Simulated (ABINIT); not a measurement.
Positron calculation of Re (part 1 of 2)

- system: Re (P6₃/mmc, 4 atoms in the cell)
- method: Kohn-Sham DFT of a periodic cell, PBE, JTH PAW PBE v2.0, no spin polarisation (ABINIT 10.8.3)

The structure derives from a Materials Project entry.

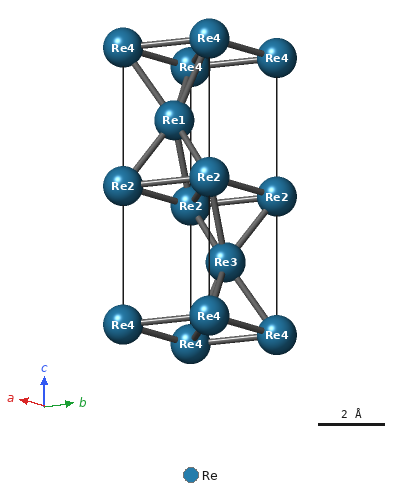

Fig. 1: The structure (ball-and-stick view of the cell of the calculation, seen at an oblique angle; atoms are numbered from 1 in the order of the input). An atom can appear more than once, as a periodic image. Near neighbours in the periodic cell (some may lie outside the picture): Re has 12 Re at 2.75 to 2.78 Å.

### The input
```
# Datasets
ndtset 2

# Pseudopotentials
pp_dirpath "./"
pseudos "Re.GGA_PBE-JTH.xml"

# Structure
acell 3*1.0 Angstrom
rprim
     2.7769337600     0.0000000000     0.0000000000
    -1.3884668800     2.4048951800     0.0000000000
     0.0000000000     0.0000000000     8.9547384800
ntypat 1
znucl 75
natom 4
typat 1 1 1 1
chkprim 0
chksymtnons 0
tolsym 1.0e-6
xred
            2/3            1/3            3/4
            0.0            0.0            1/2
            1/3            2/3            1/4
            0.0            0.0            0.0

# Plane-wave basis
ecut 22.0
pawecutdg 44.0
ecutsm 0.5

# Exchange and correlation
ixc 11

# SCF cycle
nstep 80

# Output
iomode 3
prteig 0
prtebands 0
prtwf 0

# Dataset 1: electrons
kptopt1 1
ngkpt1 8 8 2
nshiftk1 1
shiftk1 0.0 0.0 0.0
nband1 36
occopt1 3
tsmear1 0.00367493
tolvrs1 1.0e-10
prtden1 1

# Dataset 2: positron in the electrons' density
positron2 1
ixcpositron2 11
getden2 1
kptopt2 0
nkpt2 1
kpt2 0.0 0.0 0.0
nband2 1
occopt2 2
occ2 1.0
posocc2 1.0
toldfe2 1.0e-7
nline2 10
nnsclo2 2
optforces2 0
optstress2 0
prtden2 0
```

Machine: 1 thread of Intel Xeon (Sapphire Rapids), 16 GiB of memory available, shared host.

Launched with:
```bash
abinit run.abi > log 2>&1
```

### Log
```
.Version 10.8.3 of ABINIT
 DATASET    1 : space group P6_3/m m c (#194); Bravais hP (primitive hexag.)
================================================================================
 Values of the parameters that define the memory need for DATASET  1.
     intxc =       0    ionmov =       0      iscf =      17    lmnmax =      18
     lnmax =       6     mgfft =      72  mpssoang =       3    mqgrid =    5053
     natom =       4  nloc_mem =       2    nspden =       1   nspinor =       1
    nsppol =       1      nsym =      24    n1xccc =       1    ntypat =       1
    occopt =       3   xclevel =       2
       mpw =        2019          nfft =       41472          nkpt =          20
 PAW method is used; the additional fine FFT grid is defined by:
   mgfftf=       108    nfftf =    110592
================================================================================
================================================================================

 DATASET    2 : space group P6_3/m m c (#194); Bravais hP (primitive hexag.)
================================================================================
 Values of the parameters that define the memory need for DATASET  2.
     intxc =       0    ionmov =       0      iscf =      17    lmnmax =      18
     lnmax =       6     mgfft =      72  mpssoang =       3    mqgrid =    5053
     natom =       4  nloc_mem =       2    nspden =       1   nspinor =       1
    nsppol =       1      nsym =      24    n1xccc =       1    ntypat =       1
    occopt =       2   xclevel =       2
       mpw =        1002          nfft =       41472          nkpt =           1
 PAW method is used; the additional fine FFT grid is defined by:
   mgfftf=       108    nfftf =    110592
================================================================================
================================================================================

--------------------------------------------------------------------------------
------------- Echo of variables that govern the present computation ------------
--------------------------------------------------------------------------------
 -outvars: echo values of preprocessed input variables --------
            acell      1.8897261259E+00  1.8897261259E+00  1.8897261259E+00 Bohr
              amu      1.86207000E+02
          chkprim           0
      chksymtnons           0
             ecut      2.20000000E+01 Hartree
           ecutsm      5.00000000E-01 Hartree
           getden1          0
           getden2          1
              ixc          11
      ixcpositron1          1
      ixcpositron2         11
           jdtset        1    2
           kptopt1          1
           kptopt2          0
         kptrlatt        8    0    0      0    8    0      0    0    2
          kptrlen1     3.38440065E+01
          kptrlen2     3.00000000E+01
            natom           4
            nband1         36
            nband2          1
           ndtset           2
            ngfft          24      24      72
          ngfftdg          32      32     108
             nkpt1         20
             nkpt2          1
            nline1          4
            nline2         10
           nnsclo1          0
           nnsclo2          2
            nstep          80
             nsym          24
           ntypat           1
           occopt1          3
           occopt2          2
        optforces1          2
        optforces2          0
        optstress1          1
        optstress2          0
        pawecutdg      4.40000000E+01 Hartree
         positron1          0
         positron2          1
           prtden1          1
           prtden2          0
        prtebands           0
           prteig           0
            prtwf           0
            rprim      2.7769337600E+00  0.0000000000E+00  0.0000000000E+00
                      -1.3884668800E+00  2.4048951800E+00  0.0000000000E+00
                       0.0000000000E+00  0.0000000000E+00  8.9547384800E+00
           shiftk1     0.00000000E+00  0.00000000E+00  0.00000000E+00
           shiftk2     5.00000000E-01  5.00000000E-01  5.00000000E-01
          spgroup         194
           toldfe1     0.00000000E+00 Hartree
           toldfe2     1.00000000E-07 Hartree
           tolsym      1.00000000E-06
           tolvrs1     1.00000000E-10
           tolvrs2     0.00000000E+00
           tsmear1     3.67493000E-03 Hartree
           tsmear2     1.00000000E-02 Hartree
            typat      1  1  1  1
           useylm           1
           xangst      1.3884668800E+00  8.0163172667E-01  6.7160538600E+00
                       0.0000000000E+00  0.0000000000E+00  4.4773692400E+00
                      -1.2216615087E-17  1.6032634533E+00  2.2386846200E+00
                       0.0000000000E+00  0.0000000000E+00  0.0000000000E+00
            xcart      2.6238221381E+00  1.5148644172E+00  1.2691502442E+01
                       0.0000000000E+00  0.0000000000E+00  8.4610016282E+00
                      -2.3086056699E-17  3.0297288345E+00  4.2305008141E+00
                       0.0000000000E+00  0.0000000000E+00  0.0000000000E+00
             xred      6.6666666667E-01  3.3333333333E-01  7.5000000000E-01
                       0.0000000000E+00  0.0000000000E+00  5.0000000000E-01
                       3.3333333333E-01  6.6666666667E-01  2.5000000000E-01
                       0.0000000000E+00  0.0000000000E+00  0.0000000000E+00
            znucl       75.00000

================================================================================

 chkinp: Checking input parameters for consistency, jdtset=   1.

 chkinp: Checking input parameters for consistency, jdtset=   2.

================================================================================
== DATASET  1 ==================================================================

--- !DatasetInfo
iteration_state: {dtset: 1, }
dimensions: {natom: 4, nkpt: 20, mband: 36, nsppol: 1, nspinor: 1, nspden: 1, mpw: 2019, }
cutoff_energies: {ecut:  22.0, pawecutdg:  44.0, }
electrons: {nelect:   6.00000000E+01, charge:   0.00000000E+00, occopt:   3.00000000E+00, tsmear:   3.67493000E-03, }
meta: {optdriver: 0, ionmov: 0, optcell: 0, iscf: 17, paral_kgb: 0, }
...

 Exchange-correlation functional for the present dataset will be:
  GGA: Perdew-Burke-Ernzerhof functional - ixc=11
  J.P.Perdew, K.Burke, M.Ernzerhof, PRL 77, 3865 (1996)

 Real(R)+Recip(G) space primitive vectors, cartesian coordinates (Bohr,Bohr^-1):
 R(1)=  5.2476443  0.0000000  0.0000000  G(1)=  0.1905617  0.1100208  0.0000000
 R(2)= -2.6238221  4.5445933  0.0000000  G(2)=  0.0000000  0.2200417  0.0000000
 R(3)=  0.0000000  0.0000000 16.9220033  G(3)=  0.0000000  0.0000000  0.0590947
 Unit cell volume ucvol=  4.0356285E+02 bohr^3
 Angles (23,13,12)=  9.00000000E+01  9.00000000E+01  1.20000000E+02 degrees

 Coarse grid specifications (used for wave-functions):

 getcut: wavevector=  0.0000  0.0000  0.0000  ngfft=  24  24  72
         ecut(hartree)=     22.000   => boxcut(ratio)=   2.01514

 Fine grid specifications (used for densities):

 getcut: wavevector=  0.0000  0.0000  0.0000  ngfft=  32  32 108
         ecut(hartree)=     44.000   => boxcut(ratio)=   2.04218

--- Pseudopotential description ------------------------------------------------
- pspini: atom type   1  psp file is ./Re.GGA_PBE-JTH.xml
 Pseudopotential format is: paw10
 basis_size (lnmax)=  6 (lmn_size= 18), orbitals=   0   0   1   1   2   2
 Spheres core radius: rc_sph= 2.21457510
 Shapefunction is BESSEL type: shapef(r,l)=aa(1,l)*jl(q(1,l)*r)+aa(2,l)*jl(q(2,l)*r)
 Radius for shape functions =  2.01218764
 Compensation charge density is not taken into account in XC energy/potential

   1.15832311E+04                                ecore*ucvol(ha*bohr**3)
--------------------------------------------------------------------------------

================================================================================

--- !BeginCycle
iteration_state: {dtset: 1, }
solver: {iscf: 17, nstep: 80, nline: 4, wfoptalg: 10, }
tolerances: {tolvrs: 1.00E-10, }
...

     iter   Etot(hartree)      deltaE(h)  residm     nres2
 ETOT  1  -319.38174900002    -3.194E+02 2.048E+00 1.696E+01
 ETOT  2  -320.93429524628    -1.553E+00 1.529E-02 2.665E+00
 ETOT  3  -320.93407566457     2.196E-04 2.752E-03 7.065E-01
 ETOT  4  -320.93430884609    -2.332E-04 1.406E-03 6.629E-02
 ETOT  5  -320.93419904395     1.098E-04 9.103E-04 8.285E-03
 ETOT  6  -320.93419139895     7.645E-06 1.490E-04 2.970E-04
 ETOT  7  -320.93419219264    -7.937E-07 1.379E-04 6.903E-05
 ETOT  8  -320.93419212774     6.490E-08 2.754E-04 3.252E-06
 ETOT  9  -320.93419212648     1.262E-09 2.787E-04 3.926E-08
 ETOT 10  -320.93419212642     5.565E-11 7.665E-04 1.364E-09
 ETOT 11  -320.93419212642    -2.501E-12 3.002E-04 1.884E-10
 ETOT 12  -320.93419212642     1.194E-12 5.015E-04 6.241E-12

 At SCF step   12       nres2   =  6.24E-12 < tolvrs=  1.00E-10 =>converged.

 Cartesian components of stress tensor (hartree/bohr^3)
  sigma(1 1)= -5.98720028E-06  sigma(3 2)=  0.00000000E+00
  sigma(2 2)= -5.98715375E-06  sigma(3 1)=  0.00000000E+00
  sigma(3 3)= -1.04923648E-05  sigma(2 1)=  0.00000000E+00

--- !ResultsGS
iteration_state: {dtset: 1, }
comment   : Summary of ground state results
lattice_vectors:
- [  5.2476443,   0.0000000,   0.0000000, ]
- [ -2.6238221,   4.5445933,   0.0000000, ]
- [  0.0000000,   0.0000000,  16.9220033, ]
lattice_lengths: [   5.24764,    5.24764,   16.92200, ]
lattice_angles: [ 90.000,  90.000, 120.000, ] # degrees, (23, 13, 12)
lattice_volume:   4.0356285E+02
convergence: {deltae:  1.194E-12, res2:  6.241E-12, residm:  5.015E-04, diffor: null, }
etotal    :  -3.20934192E+02
entropy   :   0.00000000E+00
fermie    :   3.75955058E-01
cartesian_stress_tensor: # hartree/bohr^3
- [ -5.98720028E-06,   0.00000000E+00,   0.00000000E+00, ]
- [  0.00000000E+00,  -5.98715375E-06,   0.00000000E+00, ]
- [  0.00000000E+00,   0.00000000E+00,  -1.04923648E-05, ]
pressure_GPa:   2.2033E-01
xred      :
- [  6.6667E-01,   3.3333E-01,   7.5000E-01, Re]
- [  0.0000E+00,   0.0000E+00,   5.0000E-01, Re]
- [  3.3333E-01,   6.6667E-01,   2.5000E-01, Re]
- [  0.0000E+00,   0.0000E+00,   0.0000E+00, Re]
cartesian_forces: # hartree/bohr
- [ -4.10492035E-28,   1.65898381E-27,  -1.24313242E-31, ]
- [ -4.10492035E-28,  -2.36997687E-28,  -0.00000000E+00, ]
- [  1.23147611E-27,  -1.18498844E-27,   1.24313242E-31, ]
- [ -4.10492035E-28,  -2.36997687E-28,  -0.00000000E+00, ]
force_length_stats: {min:   4.73995374E-28, max:   1.70901463E-27, mean:   1.09150500E-27, }
...

 Integrated electronic density in atomic spheres:
 ------------------------------------------------
 Atom  Sphere_radius  Integrated_density
    1        2.21458         12.06733425
    2        2.21458         12.08244868
    3        2.21458         12.06733425
    4        2.21458         12.08244868

================================================================================

 ----iterations are completed or convergence reached----

 Mean square residual over all n,k,spin=   10.321E-07; max=  50.147E-05
 reduced coordinates (array xred) for    4 atoms
       0.666666666667      0.333333333333      0.750000000000
       0.000000000000      0.000000000000      0.500000000000
       0.333333333333      0.666666666667      0.250000000000
       0.000000000000      0.000000000000      0.000000000000
 rms dE/dt=  4.3082E-27; max dE/dt=  8.6165E-27; dE/dt below (all hartree)
    1       0.000000000000     -0.000000000000      0.000000000000
    2       0.000000000000      0.000000000000      0.000000000000
    3      -0.000000000000      0.000000000000     -0.000000000000
    4       0.000000000000      0.000000000000      0.000000000000
```
